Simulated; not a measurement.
**Ta: single-point calculation**

The run: single-point calculation of Ta (Im-3m, 1 atom in the cell). Method and program: DFT, PBE, dispersion d3bj, plane waves, PAW, no spin polarisation.

The structure derives from an entry of the Crystallography Open Database. Figures and captions count atoms from 1; the log counts them from 0 in places.

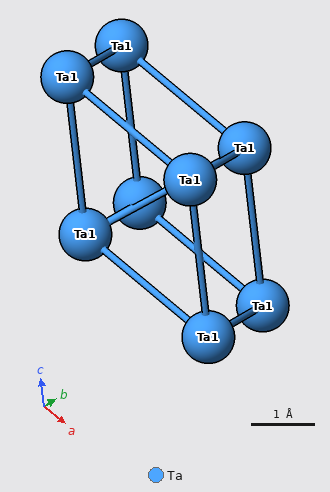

*The structure (ball-and-stick view of the cell of the calculation, seen slightly off an axis; atoms are numbered from 1 in the order of the input).*

The input
```yaml
crystal:
  lattice:
    - [-1.6719136079, 1.6719136079, 1.6719136079]
    - [1.6719136079, -1.6719136079, 1.6719136079]
    - [1.6719136079, 1.6719136079, -1.6719136079]
  atoms:
    - { symbol: Ta, position: [0.0, 0.0, 0.0] }
basis:
  ecutwfc: 420
kpoints:
  mp_grid: { grid: [20, 20, 20] }
hamiltonian:
  xc: pbe
  dispersion: d3bj
scf:
  occupations: { method: methfessel_paxton, width: 0.3 }
output:
  forces: true
  eigenvalues: true
  stress: true
```

Hardware: 1 thread of AMD EPYC (Zen 3), 32 GiB of memory available, shared host.

Launched with:
```bash
dft run input.yaml --threads 1 --pin off --max-ram 3072MiB --backend cpu --events-out ev --progress --plain --runs-dir out
```

The program's output
```
Engine: dft, x86_64-unknown-linux-gnu
Pseudopotentials: kind: paw
Pseudopotential: Ta, paw, valence charge 13, recommended cutoff 420 eV (normal), Ta.paw
Functional definition: PBE
  parameter kappa = 0.804
  parameter beta = 0.06672455060314922
  exchange = pbe_x(kappa = kappa, mu = beta*pi^2/3)
  correlation = pbe_c(beta = beta)
Crystal: 1 atoms, lattice volume = 18.694 Å³
Basis set: ecut = 420 eV, 369 PW (Γ), exchange–correlation on 40×40×40 points (8 copies of the dense FFT grid, shifted against one another)
Bands: 11, of which v1, the nominal top of the filled ones, is band 7 counted from 1 (6 counted from 0)
Symmetry: 48 space group operations
Space group: Im-3m (ITA 229), of the structure as read, at distance tolerance 2.7e-5 Å
k-points: 256 of 8000
Non-local potential: Ta, projectors of the file, l = 0: 3, l = 1: 2, l = 2: 2, l = 3: 1
PAW form: soft (Blöchl's): semilocal exchange-correlation on the pseudo side does not see the compensation charge
PAW one-centre angular grid: Ta, 590 points (default); XC on 64 Gauss nodes
Initial density: superposition of atomic densities (neutral atoms: chi_scale 0, normalization atom), corrected by the library's trained network
Initial wavefunctions: pseudopotential atomic-orbital guess
Functional: x = pbe(κ = 0.804, μ = 0.2195149727645171), c = pbe(β = 0.06672455060314922)
SCF iter   1: F=—  HF=-9932.882493 eV  |F-HF|=—  |Δ(HF+E_count)|=         —  Δρ=2.03e-3  dr2=2.24e-4  ethr=1.77e-3  ⟨swp⟩=5.2  Hψ=14770  notcnv=0
preconditioner: auto → none  [metal: Δε(μ)=0.004 eV  Ē_g=8.013 eV  σ=0.300 eV  W_gap=0.01  n_scr=0 (ndim 8)  ℏωp=19.2 eV  f_vac=0.000  D(μ)=1.39/eV (n_scr^D=12)]
SCF iter   2: F=—  HF=-9932.882525 eV  |F-HF|=—  |Δ(HF+E_count)|=   3.15e-5  S|Δr|=    0.00e0  Δρ=1.02e-3  dr2=6.19e-5  ethr=1.72e-6  ⟨swp⟩=2.1  Hψ=6264  notcnv=0
SCF iter   3: F=—  HF=-9932.882600 eV  |F-HF|=—  |Δ(HF+E_count)|=   7.50e-5  S|Δr|=    0.00e0  Δρ=2.01e-4  dr2=2.65e-6  ethr=4.77e-7  ⟨swp⟩=2.2  Hψ=4389  notcnv=0
SCF iter   4: F=—  HF=-9932.882599 eV  |F-HF|=—  |Δ(HF+E_count)|=   9.58e-7  S|Δr|=    0.00e0  Δρ=7.41e-5  dr2=3.04e-7  ethr=2.04e-8  ⟨swp⟩=2.2  Hψ=4444  notcnv=0
SCF iter   5: F=-9932.882599 eV  HF=-9932.882599 eV  |F-HF|=3.12e-8  |Δ(HF+E_count)|=   1.00e-7  S|Δr|=    0.00e0  Δρ=3.36e-5  dr2=6.12e-8  ethr=7.69e-10  ⟨swp⟩=5.2  Hψ=11567  notcnv=0
SCF 1 converged in 5 iterations: F = -9932.882599 eV  dr2 = 6.12e-8
  greatest PAW one-centre occupation: 0.999 electrons in one spin orbital (limit 2), on the Ta atom at site 0 (counted from 0), in its partial waves of l = 0
```

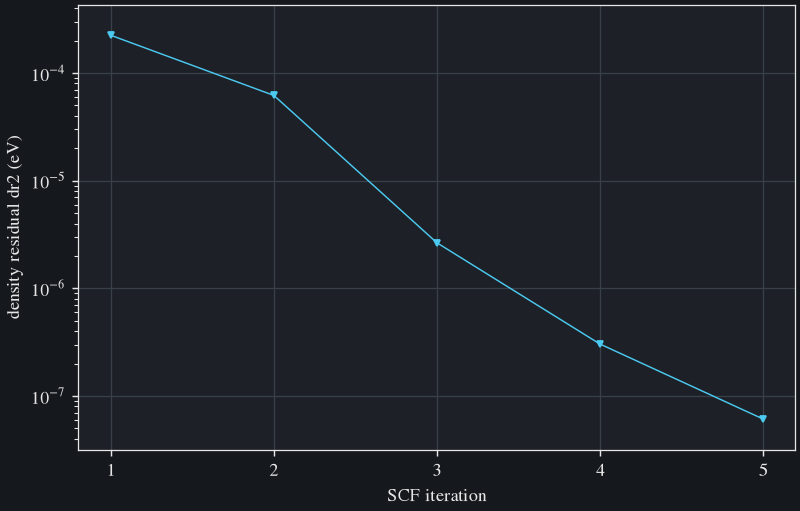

*Convergence of the self-consistent field: density residual dr2 against the SCF iteration.*

The residual falls at every step.

```
SCF converged after 5 iterations
Stability not checked: this state was not tested for a lower state beside it, because cold or Methfessel-Paxton smearing, or corrected tetrahedra, fill the levels in a way that the test cannot read (fill_not_monotonic; see scf.lower_state_search)
Free energy (F): -9932.882599 eV
Harris-Foulkes:  -9932.882599 eV  (|F-HF|=3.12e-8)
Internal energy: -9932.883299 eV  (E = F + TS)
E sigma→0 (E₀):  -9932.882774 eV
Entropy (-TS):   0.000701 eV (0.701 meV/atom)
Fermi energy:    17.861826 eV
--- Per-component energies (eV) ---
  E_band       = -113.809114
  E_kinetic    = 364.777624
  E_local      = -568.662648  (includes V_loc(G=0)·N_el)
  E_nonlocal   = 14.480785
  E_hartree    = 195.926210
  E_xc         = -218.050078
  E_vxc        = -203.501889  (∫ρ·V_xc dr)
  E_paw        = -8396.453725  (= ΣΔE_a)
  E_vpaw       = -112.757164  (= ΣTr[D̂ρ^β])
  E_aug_tail   = 0.000153  (compensation charges beyond the density's cutoff)
  E_ewald      = -1324.264071
  E_disp       = -0.637550  (pairwise vdW)
  E_smearing   = 0.000701  (= −TS)
  E_closure    = -0.000000  (closes the sum)
  Σ components = -9932.882599   (vs F -9932.882599, Δ=0.00e0)
--- Forces (eV/Å), atoms counted from 1 ---
  atom   1  Ta    -0.00000000    -0.00000000    -0.00000000
  max |Σ_I F_I| component: 1.23e-32 eV/Å
--- Stress (GPa, compression-positive) ---
       -9.842831       0.000000       0.000000
       -0.000000      -9.842831       0.000000
       -0.000000       0.000000      -9.842831
  P = ⅓ Tr σ = -9.8428 GPa (-98.428 kbar)
--- Band table (eV; the first three rows and the last of 256) ---
  k-point 0: bands = ["-49.3091", "-15.3035", "-15.3035", "-15.3035", "10.1097", "18.5982", "18.5982", "18.5982", "21.7432", "21.7432", "32.3367"]
  k-point 1: bands = ["-49.3067", "-15.3309", "-15.3120", "-15.3036", "10.2164", "18.5286", "18.5792", "18.7027", "21.6277", "21.7434", "32.4328"]
  k-point 2: bands = ["-49.2998", "-15.4100", "-15.3368", "-15.3039", "10.5283", "18.3334", "18.5021", "19.0137", "21.3665", "21.7487", "32.6840"]
  k-point 255: bands = ["-49.1374", "-16.0332", "-16.0332", "-16.0332", "14.2770", "14.2770", "24.4070", "24.4070", "24.4070", "26.1484", "26.1484"]
```

Results in brief

```tsv
quantity	value
outcome	converged
space group (tolerance 0.01 Å)	Im-3m (229)
electrons treated	13
free energy	−9932.8826 eV
Fermi energy	17.862 eV
gap on the k-point mesh	none (metallic)
pressure	−9.84 GPa
largest force (length of the vector)	under 0.001 eV/Å
wall time	1.9 s
peak memory	0.37 GiB
```

Remarks

Settings chosen away from the usual ones: hamiltonian.dispersion set to d3bj; scf.occupations.method set to methfessel_paxton (from fermi_dirac); scf.occupations.width set to 0.3 (from 0.15). These settings are looser than, or depart from, a standard set-up, so the numbers are not reference values for this system. Results for this metal are sensitive to the k-point mesh. Spin–orbit coupling is left out, which matters for Ta.
